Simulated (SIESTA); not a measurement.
System: Co, space group P6_3/mmc (No. 194).

The given structure:
```
CELL_PARAMETERS angstrom
2.47056 0.00000 0.00000
-1.23528 2.13957 0.00000
0.00000 0.00000 8.08823
ATOMIC_POSITIONS crystal
Co 0.66667 0.33333 0.75000
Co 0.00000 0.00000 0.50000
Co 0.33333 0.66667 0.25000
Co 0.00000 0.00000 0.00000
```

Computed with SIESTA 5.4.2: DFT in numerical atomic orbitals with pseudopotentials, collinear spins; energies at scaled volumes of the given cell, shape and fractions fixed, counted from the fit's minimum, third-order Birch-Murnaghan fit. Level: PBE with D3(BJ), collinear spin.

- k mesh: 8×8×3
- occupations: Fermi–Dirac
- smearing width: 0.05 eV
- potentials: PseudoDojo 0.4 standard, converted to PSML
- program settings: basis DZP, mesh cutoff 800 Ry

What does the calculation give for the energy against volume? The volume takes the values 10.05, 10.26, 10.47, 10.69, 10.90, 11.12, 11.33 Å³/atom.

A third-order Birch–Murnaghan fit gives V0 = 10.57 Å³/atom, B0 = 251 GPa and B′ = 4.6. The energy is 21.85 meV/atom at volume 10.05 Å³/atom and 37.88 meV/atom at 11.33 Å³/atom; the lowest computed point is at volume 10.47 Å³/atom (0.75 meV/atom), in a single well.

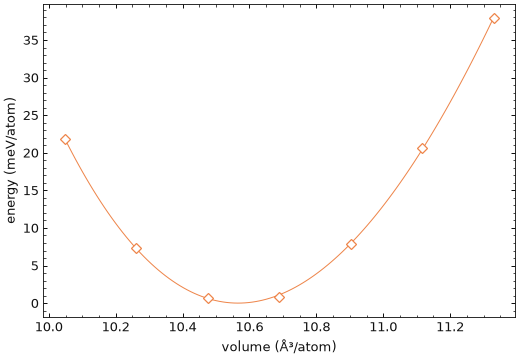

Keep in mind: coarse k mesh; short basis over semicore shells; shape and atomic fractions are frozen while scaling, which makes layered, chain and framework solids too stiff.

Cost: the PBE+D3(BJ) equation of state behind this (4 atoms in its input) needed 17 min (wall time) on one thread of Arm Neoverse V1. The host was shared, so the time is rough.
